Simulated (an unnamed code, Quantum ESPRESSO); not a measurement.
## PrP (Fm-3m): what goes wrong in a phonon run

Wanted: the program's answer to mistakes in the inputs for PrP (Fm-3m).

Method: DFT PBEsol, scalar-relativistic, plane waves, PseudoDojo norm-conserving, 4f in core pseudopotentials, in Quantum ESPRESSO 7.5.

### 1. The starting structure

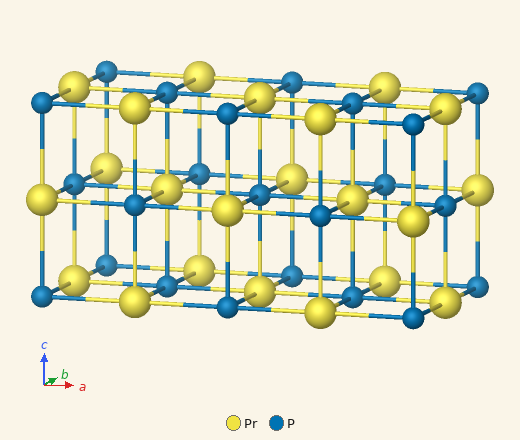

The cell as given, slightly off an axis (praseodymium yellow, phosphorus blue). 2×1×1 cells are drawn. This picture shows the conventional cell, with its axes. Some periodic images of atoms are drawn too.

### 2. Ground state

Perturbation theory inherits every error of the wavefunctions, so the threshold is set near the limit of the arithmetic. Occupations are smeared.

Input file scf.in:

```
 &control
    calculation='scf',
    prefix='x',
    outdir='./tmp',
    pseudo_dir='./pseudo',
    tprnfor=.true.,
    tstress=.true.,
 /
 &system
    ibrav=0,
    nat=2,
    ntyp=2,
    ecutwfc=44.0,
    input_dft='pbesol',
    occupations='smearing',
    smearing='mp',
    degauss=0.02,
 /
 &electrons
    conv_thr=1.0d-12,
    mixing_beta=0.7,
    electron_maxstep=100,
 /
ATOMIC_SPECIES
 Pr    140.9077  Pr.upf
 P      30.9738  P.upf
CELL_PARAMETERS angstrom
    -2.932797152    0.000000000    2.932797152
     0.000000000    2.932797152    2.932797152
    -2.932797152    2.932797152    0.000000000
ATOMIC_POSITIONS crystal
 Pr     0.500000000   0.500000000   0.500000000
 P      0.000000000   0.000000000   0.000000000
K_POINTS automatic
 12 12 12 0 0 0
```

The run is started by

```bash
$ OMP_NUM_THREADS=1 mpirun -n 4 pw.x -nk 4 -in scf.in > scf.out
```

The program printed:

```text
[banners, grids, parts of the stress and lines that vanish by symmetry left out]
Program PWSCF v.7.5
     IMPORTANT: XC functional enforced from input :
     Exchange-correlation= PBESOL
                           (   1   4  10   8   0   0   0)
[...]
kinetic-energy cutoff     =      44.0000  Ry
     charge density cutoff     =     176.0000  Ry
     scf convergence threshold =      1.0E-12
[...]
Exchange-correlation= PBESOL
                           (   1   4  10   8   0   0   0)
[...]
48 Sym. Ops., with inversion, found
[...]
number of k points=    72  Methfessel-Paxton smearing, width (Ry)=  0.0200
[...]
c_bands:  1 eigenvalues not converged
[...]
End of self-consistent calculation
[...]
the Fermi energy is     9.6768 ev
!    total energy              =     -87.61867692 Ry
[...]
convergence has been achieved in  13 iterations
[...]
atom    1 type  1   force =    -0.00000000    0.00000000    0.00000000
     atom    2 type  2   force =    -0.00000000   -0.00000000    0.00000000
     Total force =     0.000000     Total SCF correction =     0.000000
[...]
total   stress  (Ry/bohr**3)                   (kbar)     P=       -0.06
[...]
XML data file, charge density, pseudopotentials, collected wavefunctions

   JOB DONE.
```

Elapsed: 5 s, on 4 MPI ranks of AMD EPYC 9R45, shared host.

This step gave:

| Quantity | Value |
| --- | --- |
| volume per atom | 25.23 Å³ |
| pressure | -0.006000 GPa |
| gap on the k-mesh | 0 eV |

The cell stands at -0.0060 GPa, close enough for phonons.

### 3. Linear response on the mesh

Linear response treats each wavevector in the unit cell, with no supercell; the 4×4×4 mesh fixes the range of the force constants to be had. The change of the potential is kept for the electron-phonon matrix elements.

Input file ph.in:

```
phonons
 &inputph
    prefix='x',
    outdir='./tmp',
    fildyn='x.dyn',
    tr2_ph=1.0d-18,
    alpha_mix(1)=0.4,
    nmix_ph=8,
    ldisp=.true.,
    nq1=4,
    nq2=4,
    nq3=4,
    electron_phonon='interpolated',
    fildvscf='dvscf',
    el_ph_sigma=0.005,
    el_ph_nsigma=10,
 /
```

The run is started by

```bash
$ OMP_NUM_THREADS=1 mpirun -n 4 ph.x -nk 4 -in ph.in > ph.out
```

The program printed:

```text
[banners, grids, parts of the stress and lines that vanish by symmetry left out]
[banner, memory and clock lines left out]
Program PHONON v.7.5

[...]
Exchange-correlation= PBESOL
                           (   1   4  10   8   0   0   0)
[...]
(   8 q-points):
[...]
kinetic-energy cut-off    =      44.0000  Ry
     charge density cut-off    =     176.0000  Ry
     convergence threshold     =      1.0E-18
[...]
Exchange-correlation= PBESOL
                           (   1   4  10   8   0   0   0)
[...]
q = (   0.0000000   0.0000000   0.0000000 )
     49 Sym.Ops. (with q -> -q+G )
     G cutoff =  273.8702  (  13443 G-vectors)     FFT grid: ( 36, 36, 36)
     number of k points=    72  Methfessel-Paxton smearing, width (Ry)=  0.0200
[...]
Mode symmetry, O_h (m-3m)  point group:
[...]
Representation #   1 modes #   1   2   3
[...]
End of self-consistent calculation
     Convergence has been achieved
     Representation #   2 modes #   4   5   6
[...]
End of self-consistent calculation
     Convergence has been achieved
[...]
q = (    0.000000000   0.000000000   0.000000000 )
[...]
freq (    1) =      -0.155803 [THz] =      -5.197024 [cm-1]
     freq (    2) =      -0.155803 [THz] =      -5.197024 [cm-1]
     freq (    3) =      -0.155803 [THz] =      -5.197024 [cm-1]
     freq (    4) =       6.361514 [THz] =     212.197271 [cm-1]
     freq (    5) =       6.361514 [THz] =     212.197271 [cm-1]
     freq (    6) =       6.361514 [THz] =     212.197271 [cm-1]
[...]
Mode symmetry, O_h (m-3m)  point group:
     freq (   1-   3) =         -5.2  [cm-1]   --> T_1u G_15  G_4- I
     freq (   4-   6) =        212.2  [cm-1]   --> T_1u G_15  G_4- I
[...]
lambda(    1)=  0.0000   gamma=    0.03 GHz
     lambda(    2)=  0.0000   gamma=    0.03 GHz
     lambda(    3)=  0.0000   gamma=    0.03 GHz
     lambda(    4)=  0.1582   gamma=   11.92 GHz
     lambda(    5)=  0.1686   gamma=   12.70 GHz
     lambda(    6)=  0.1515   gamma=   11.41 GHz
[...]
Mode symmetry, C_3v (3m)   point group:
[...]
Representation #   1 mode #   1
[...]
End of self-consistent calculation
     Convergence has been achieved
     Representation #   2 mode #   2
[...]
End of self-consistent calculation
     Convergence has been achieved
     Representation #   3 modes #   3   4
[...]
Convergence has been achieved
     Representation #   4 modes #   5   6
[...]
Convergence has been achieved
[...]
q = (   -0.176776695   0.176776695  -0.176776695 )
[...]
freq (    1) =       2.323680 [THz] =      77.509619 [cm-1]
     freq (    2) =       2.323680 [THz] =      77.509619 [cm-1]
     freq (    3) =       3.354575 [THz] =     111.896584 [cm-1]
     freq (    4) =       6.904845 [THz] =     230.320832 [cm-1]
     freq (    5) =       6.904845 [THz] =     230.320832 [cm-1]
     freq (    6) =       8.512455 [THz] =     283.944931 [cm-1]
[...]
Mode symmetry, C_3v (3m)   point group:
     freq (   1-   2) =         77.5  [cm-1]   --> E    L_3
     freq (   3-   3) =        111.9  [cm-1]   --> A_1  L_1
     freq (   4-   5) =        230.3  [cm-1]   --> E    L_3
     freq (   6-   6) =        283.9  [cm-1]   --> A_1  L_1
[...]
lambda(    1)=  0.0005   gamma=    0.00 GHz
     lambda(    2)=  0.0005   gamma=    0.01 GHz
     lambda(    3)=  0.0014   gamma=    0.03 GHz
     lambda(    4)=  0.0016   gamma=    0.14 GHz
     lambda(    5)=  0.0016   gamma=    0.14 GHz
     lambda(    6)=  0.0042   gamma=    0.56 GHz
[...]
Mode symmetry, D_3d (-3m)  point group:
[...]
Representation #   1 mode #   1
[...]
Convergence has been achieved
     Representation #   2 modes #   2   3
[...]
Convergence has been achieved
     Representation #   3 mode #   4
[...]
Convergence has been achieved
     Representation #   4 modes #   5   6
[...]
Convergence has been achieved
[...]
q = (    0.353553391  -0.353553391   0.353553391 )
[...]
freq (    1) =       3.246816 [THz] =     108.302128 [cm-1]
     freq (    2) =       3.246816 [THz] =     108.302128 [cm-1]
[...]
Mode symmetry, D_3d (-3m)  point group:
     freq (   1-   2) =        108.3  [cm-1]   --> E_g  L_3
     freq (   3-   3) =        169.7  [cm-1]   --> A_1g L_1
     freq (   4-   5) =        240.7  [cm-1]   --> E_u  L_3'
     freq (   6-   6) =        289.7  [cm-1]   --> A_2u L_2'
[...]
lambda(    1)=  0.0000   gamma=    0.00 GHz
     lambda(    2)=  0.0000   gamma=    0.00 GHz
[...]
Mode symmetry, C_4v (4mm)  point group:
[...]
Convergence has been achieved
[...]
Convergence has been achieved
[...]
Convergence has been achieved
[...]
Convergence has been achieved
[...]
q = (    0.000000000   0.353553391   0.000000000 )
[...]
Mode symmetry, C_4v (4mm)  point group:
     freq (   1-   2) =         64.5  [cm-1]   --> E    G_5 D_5
     freq (   3-   3) =        125.5  [cm-1]   --> A_1  G_1 D_1
     freq (   4-   5) =        224.0  [cm-1]   --> E    G_5 D_5
     freq (   6-   6) =        271.2  [cm-1]   --> A_1  G_1 D_1
[...]
Mode symmetry, C_s (m)     point group:
[...]
q = (    0.530330086  -0.176776695   0.530330086 )
[...]
Mode symmetry, C_s (m)     point group:
     freq (   1-   1) =        104.7  [cm-1]   --> A''
     freq (   2-   2) =        114.6  [cm-1]   --> A'
     freq (   3-   3) =        142.2  [cm-1]   --> A'
     freq (   4-   4) =        231.0  [cm-1]   --> A''
     freq (   5-   5) =        246.8  [cm-1]   --> A'
     freq (   6-   6) =        271.2  [cm-1]   --> A'
[...]
Mode symmetry, C_2v (mm2)  point group:
[...]
q = (    0.353553391   0.000000000   0.353553391 )
[...]
Mode symmetry, C_2v (mm2)  point group:
     freq (   1-   1) =         90.6  [cm-1]   --> B_2  D_4  S_4
     freq (   2-   2) =        109.1  [cm-1]   --> B_1  D_3  S_3
     freq (   3-   3) =        150.1  [cm-1]   --> A_1  D_1  S_1
     freq (   4-   4) =        242.2  [cm-1]   --> B_2  D_4  S_4
     freq (   5-   5) =        242.5  [cm-1]   --> B_1  D_3  S_3
     freq (   6-   6) =        280.6  [cm-1]   --> A_1  D_1  S_1
[...]
Mode symmetry, D_4h(4/mmm) point group:
[...]
Convergence has been achieved
[...]
Convergence has been achieved
[...]
Convergence has been achieved
[...]
Convergence has been achieved
[...]
q = (    0.000000000  -0.707106781   0.000000000 )
[...]
freq (    5) =       6.484105 [THz] =     216.286447 [cm-1]
     freq (    6) =       7.557380 [THz] =     252.087052 [cm-1]
[...]
Mode symmetry, D_4h(4/mmm) point group:
     freq (   1-   2) =         97.2  [cm-1]   --> E_u  X_5' M_5'
     freq (   3-   3) =        128.6  [cm-1]   --> A_2u X_4' M_4'
     freq (   4-   5) =        216.3  [cm-1]   --> E_u  X_5' M_5'
     freq (   6-   6) =        252.1  [cm-1]   --> A_2u X_4' M_4'
[...]
lambda(    5)=  0.4238   gamma=   33.15 GHz
     lambda(    6)=  0.0429   gamma=    4.56 GHz
[...]
Mode symmetry, D_2d (-42m) point group:
[...]
Representation #   1 mode #   1
[...]
Convergence has been achieved
     Representation #   2 mode #   2
[...]
Convergence has been achieved
     Representation #   3 modes #   3   4
[...]
End of self-consistent calculation
     Convergence has been achieved
     Representation #   4 modes #   5   6
[...]
End of self-consistent calculation
     Convergence has been achieved
[...]
q = (   -0.353553391  -0.707106781   0.000000000 )
[...]
freq (    1) =       3.413535 [THz] =     113.863274 [cm-1]
     freq (    2) =       3.413535 [THz] =     113.863274 [cm-1]
     freq (    3) =       4.082158 [THz] =     136.166134 [cm-1]
     freq (    4) =       7.315080 [THz] =     244.004793 [cm-1]
     freq (    5) =       7.315080 [THz] =     244.004793 [cm-1]
     freq (    6) =       7.881458 [THz] =     262.897136 [cm-1]
[...]
Mode symmetry, D_2d (-42m) point group:
     freq (   1-   2) =        113.9  [cm-1]   --> E    X_5  W_3
     freq (   3-   3) =        136.2  [cm-1]   --> A_1  X_1  W_1
     freq (   4-   5) =        244.0  [cm-1]   --> E    X_5  W_3
     freq (   6-   6) =        262.9  [cm-1]   --> B_2  X_3  W_2
[...]
lambda(    1)=  0.0177   gamma=    0.38 GHz
     lambda(    2)=  0.0178   gamma=    0.39 GHz
     lambda(    3)=  0.0073   gamma=    0.23 GHz
     lambda(    4)=  0.0341   gamma=    3.39 GHz
     lambda(    5)=  0.0343   gamma=    3.41 GHz
     lambda(    6)=  0.0142   gamma=    1.65 GHz
[...]
5  -0.707106781  -0.353553391   0.000000000
          6  -0.000000000  -0.353553391  -0.707106781


[key lines of the parts left out:]
the Fermi energy is     9.6768 ev
```

Elapsed: 22 min, on 4 MPI ranks.

Read from the output:

```yaml
largest_acoustic_frequency_at_the_zone_centre_before_the_sum_rule: -5.2 cm⁻¹
highest_optical_zone_centre_mode_no_lo_to_term: 212.2 cm⁻¹
lowest_optical_zone_centre_mode: 212.2 cm⁻¹
lowest_mode_on_the_q_mesh_acoustic_ones_at_the_zone_centre_apart: 64.5 cm⁻¹
```

Frequencies (cm⁻¹) at each irreducible wavevector; negative means imaginary. Frequencies by wavevector:

| q (fractions) | star | mode 1 | mode 2 | mode 3 | mode 4 | mode 5 | mode 6 |
| --- | --- | --- | --- | --- | --- | --- | --- |
| 0 0 0 | 1 | -5.2 | -5.2 | -5.2 | 212.2 | 212.2 | 212.2 |
| 0 0 0.25 | 8 | 77.51 | 77.51 | 111.9 | 230.3 | 230.3 | 283.9 |
| 0 0 -0.5 | 4 | 108.3 | 108.3 | 169.7 | 240.7 | 240.7 | 289.8 |
| 0 0.25 0.25 | 6 | 64.5 | 64.5 | 125.5 | 224 | 224 | 271.2 |
| 0 0.25 -0.5 | 24 | 104.7 | 114.5 | 142.2 | 231 | 246.8 | 271.2 |
| 0 0.25 -0.25 | 12 | 90.64 | 109.1 | 150.1 | 242.2 | 242.5 | 280.6 |
| 0 -0.5 -0.5 | 3 | 97.23 | 97.23 | 128.6 | 216.3 | 216.3 | 252.1 |
| 0.25 -0.5 -0.25 | 6 | 113.9 | 113.9 | 136.2 | 244 | 244 | 262.9 |

Couplings of single modes at a Gaussian broadening of 0.02 Ry, as ph.x prints them; it sets λ to zero for modes under 20 cm⁻¹. Mode couplings, the first 40 of 42 rows:

| q (fractions) | mode | frequency (cm⁻¹) | λ | linewidth γ (GHz) |
| --- | --- | --- | --- | --- |
| 0 0 0.25 | 1 | 77.51 | 5.00e-4 | 0 |
| 0 0 0.25 | 2 | 77.51 | 5.00e-4 | 0.01 |
| 0 0 0.25 | 3 | 111.9 | 0.0014 | 0.03 |
| 0 0 0.25 | 4 | 230.3 | 0.0016 | 0.14 |
| 0 0 0.25 | 5 | 230.3 | 0.0016 | 0.14 |
| 0 0 0.25 | 6 | 283.9 | 0.0042 | 0.56 |
| 0 0 -0.5 | 1 | 108.3 | 0 | 0 |
| 0 0 -0.5 | 2 | 108.3 | 0 | 0 |
| 0 0 -0.5 | 3 | 169.7 | 0 | 0 |
| 0 0 -0.5 | 4 | 240.7 | 0 | 0 |
| 0 0 -0.5 | 5 | 240.7 | 0 | 0 |
| 0 0 -0.5 | 6 | 289.8 | 0 | 0 |
| 0 0.25 0.25 | 1 | 64.5 | 0.0195 | 0.14 |
| 0 0.25 0.25 | 2 | 64.5 | 0.0251 | 0.17 |
| 0 0.25 0.25 | 3 | 125.5 | 0.0437 | 1.15 |
| 0 0.25 0.25 | 4 | 224 | 0.2415 | 20.27 |
| 0 0.25 0.25 | 5 | 224 | 0.251 | 21.07 |
| 0 0.25 0.25 | 6 | 271.2 | 0.0401 | 4.93 |
| 0 0.25 -0.5 | 1 | 104.7 | 0.0015 | 0.03 |
| 0 0.25 -0.5 | 2 | 114.5 | 7.00e-4 | 0.02 |
| 0 0.25 -0.5 | 3 | 142.2 | 5.00e-4 | 0.02 |
| 0 0.25 -0.5 | 4 | 231 | 0.0068 | 0.61 |
| 0 0.25 -0.5 | 5 | 246.8 | 0.0013 | 0.13 |
| 0 0.25 -0.5 | 6 | 271.2 | 0.0011 | 0.14 |
| 0 0.25 -0.25 | 1 | 90.64 | 5.00e-4 | 0.01 |
| 0 0.25 -0.25 | 2 | 109.1 | 1.00e-4 | 0 |
| 0 0.25 -0.25 | 3 | 150.1 | 0.0029 | 0.11 |
| 0 0.25 -0.25 | 4 | 242.2 | 2.00e-4 | 0.02 |
| 0 0.25 -0.25 | 5 | 242.5 | 0.0047 | 0.46 |
| 0 0.25 -0.25 | 6 | 280.6 | 0.0032 | 0.42 |
| 0 -0.5 -0.5 | 1 | 97.23 | 0.0519 | 0.82 |
| 0 -0.5 -0.5 | 2 | 97.23 | 0.0473 | 0.75 |
| 0 -0.5 -0.5 | 3 | 128.6 | 0.0383 | 1.06 |
| 0 -0.5 -0.5 | 4 | 216.3 | 0.4132 | 32.32 |
| 0 -0.5 -0.5 | 5 | 216.3 | 0.4238 | 33.15 |
| 0 -0.5 -0.5 | 6 | 252.1 | 0.0429 | 4.56 |
| 0.25 -0.5 -0.25 | 1 | 113.9 | 0.0177 | 0.38 |
| 0.25 -0.5 -0.25 | 2 | 113.9 | 0.0178 | 0.39 |
| 0.25 -0.5 -0.25 | 3 | 136.2 | 0.0073 | 0.23 |
| 0.25 -0.5 -0.25 | 4 | 244 | 0.0341 | 3.39 |

Optical modes; normalised displacements of the dynamical-matrix file. Modes at Γ, with each element's share of the kinetic energy:

| mode | frequency (cm⁻¹) | symmetry | Pr % | P % |
| --- | --- | --- | --- | --- |
| 1 | 212.2 | T1u | 18 | 82 |
| 2 | 212.2 | T1u | 18 | 82 |
| 3 | 212.2 | T1u | 18 | 82 |

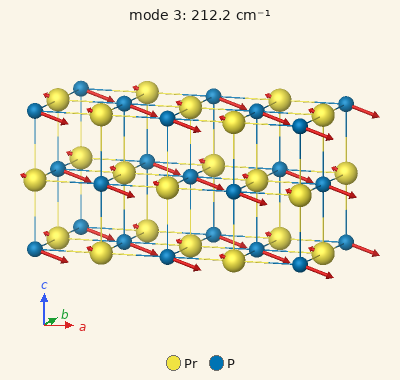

Displacement patterns of mode 3 at Γ; arrows are exaggerated. 2×1×1 conventional cells are drawn. Some periodic images of atoms are drawn too.

The acoustic modes at Γ come out as far as 5.2 cm⁻¹ from zero, where they should vanish, a small numerical error.

### 4. Ground state: Gamma-only wave functions

Edit scf.in of step 2 so:

```diff
@@ -19,5 +19,5 @@
  &electrons
-    conv_thr=1.0d-12,
+    conv_thr=1.0d-10,
     mixing_beta=0.7,
-    electron_maxstep=100,
+    electron_maxstep=60,
  /
@@ -33,3 +33,2 @@
  P      0.000000000   0.000000000   0.000000000
-K_POINTS automatic
- 12 12 12 0 0 0
+K_POINTS gamma
```

The run is started by

```bash
$ OMP_NUM_THREADS=1 mpirun -n 4 pw.x -nk 1 -in scf.in > scf.out
```

The program printed:

```text
[banners, grids, parts of the stress and lines that vanish by symmetry left out]
[banner, memory and clock lines left out]
Program PWSCF v.7.5

[...]
Exchange-correlation= PBESOL
                           (   1   4  10   8   0   0   0)
[...]
kinetic-energy cutoff     =      44.0000  Ry
     charge density cutoff     =     176.0000  Ry
     scf convergence threshold =      1.0E-10
[...]
Exchange-correlation= PBESOL
                           (   1   4  10   8   0   0   0)
[...]
48 Sym. Ops., with inversion, found
[...]
number of k points=     1  Methfessel-Paxton smearing, width (Ry)=  0.0200
[...]
End of self-consistent calculation
[...]
the Fermi energy is    10.9155 ev
!    total energy              =     -86.61222257 Ry
[...]
convergence has been achieved in  25 iterations
[...]
atom    1 type  1   force =     0.00000000    0.00000000    0.00000000
     atom    2 type  2   force =     0.00000000    0.00000000    0.00000000
     Total force =     0.000000     Total SCF correction =     0.000009
[...]
total   stress  (Ry/bohr**3)                   (kbar)     P=      369.91
[...]
XML data file, charge density, pseudopotentials, collected wavefunctions
```

The job ended after 1.1 s (4 MPI ranks; 3.5 s of CPU time).

The program raised no error, yet the settings are not those of a careful run.

The fault: Gamma-only wave functions; the pressure is 36.99 GPa against -0.006000 GPa in the sound run.

ph.x needs complex wavefunctions on a k mesh.

### 5. Zone-centre response: Gamma-only wave functions

The response is run on the faulty ground state of the step before.

Input file ph.in:

```
phonons
 &inputph
    prefix='x',
    outdir='./tmp',
    fildyn='b.dyn',
    tr2_ph=1.0d-18,
    alpha_mix(1)=0.4,
    nmix_ph=8,
    niter_ph=50,
 /
0.000000000 0.000000000 0.000000000
```

The run is started by

```bash
$ OMP_NUM_THREADS=1 mpirun -n 4 ph.x -nk 1 -in ph.in > ph.out
```

The program printed:

```text
[banner, memory and clock lines left out]
Program PHONON v.7.5

     ./tmp/x.save/

     IMPORTANT: XC functional enforced from input :
     Exchange-correlation= PBESOL
                           (   1   4  10   8   0   0   0)
     Any further DFT definition will be discarded
     Please, verify this is what you really want

     Reading collected, re-writing distributed wavefunctions in ./tmp/

 %%%%%%%%%%%%%%%%%%%%%%%%%%%%%%%%%%%%%%%%%%%%%%%%%%%%%%%%%%%%%%%%%%%%%%%%%%%%%%
     Error in routine phq_readin (1):
     cannot start from pw.x data file using Gamma-point tricks
 %%%%%%%%%%%%%%%%%%%%%%%%%%%%%%%%%%%%%%%%%%%%%%%%%%%%%%%%%%%%%%%%%%%%%%%%%%%%%%

     stopping ...
[abort message of the MPI launcher left out]
[abort message of the MPI launcher left out]
```

Elapsed: 0.89 s, on 4 MPI ranks.

The program refused the input: “Error in routine phq_readin (1): cannot start from pw.x data file using Gamma-point tricks”.

The fault: Gamma-only wave functions.

ph.x needs complex wavefunctions on a k mesh.

### 6. Self-consistent run for the response: one k-point

Edit scf.in of step 4 so:

```diff
@@ -33,2 +33,3 @@
  P      0.000000000   0.000000000   0.000000000
-K_POINTS gamma
+K_POINTS automatic
+ 1 1 1 0 0 0
```

The run is started by

```bash
$ OMP_NUM_THREADS=1 mpirun -n 4 pw.x -nk 1 -in scf.in > scf.out
```

The program printed:

```text
[banners, grids, parts of the stress and lines that vanish by symmetry left out]
[banner, memory and clock lines left out]
Program PWSCF v.7.5

[...]
Exchange-correlation= PBESOL
                           (   1   4  10   8   0   0   0)
[...]
kinetic-energy cutoff     =      44.0000  Ry
     charge density cutoff     =     176.0000  Ry
     scf convergence threshold =      1.0E-10
[...]
Exchange-correlation= PBESOL
                           (   1   4  10   8   0   0   0)
[...]
48 Sym. Ops., with inversion, found
[...]
number of k points=     1  Methfessel-Paxton smearing, width (Ry)=  0.0200
[...]
End of self-consistent calculation
[...]
the Fermi energy is    10.9155 ev
!    total energy              =     -86.61222257 Ry
[...]
convergence has been achieved in  22 iterations
[...]
atom    1 type  1   force =     0.00000000    0.00000000   -0.00000000
     atom    2 type  2   force =    -0.00000000   -0.00000000    0.00000000
     Total force =     0.000000     Total SCF correction =     0.000000
[...]
total   stress  (Ry/bohr**3)                   (kbar)     P=      369.91
[...]
XML data file, charge density, pseudopotentials, collected wavefunctions
```

Elapsed: 1.1 s, on 4 MPI ranks.

The run ended normally, but on settings that are not sound.

The fault: one k-point; the pressure is 36.99 GPa against -0.006000 GPa in the sound run.

One point can't stand for the zone of a small cell; the mesh has to be converged.

(Continued in part 2 of 2.)

[Host names and launcher messages were left out of these logs when they were recorded.]

[Logs are printed without paths, hosts, clocks, repeated set-up lines and the standing remarks that a program may print on its own settings, such as how far it seeks lower states.]

[Hosts, paths, dates, database ids (printed as entryN), source tags and the programs' standing remarks are cut or masked in the printed files.]
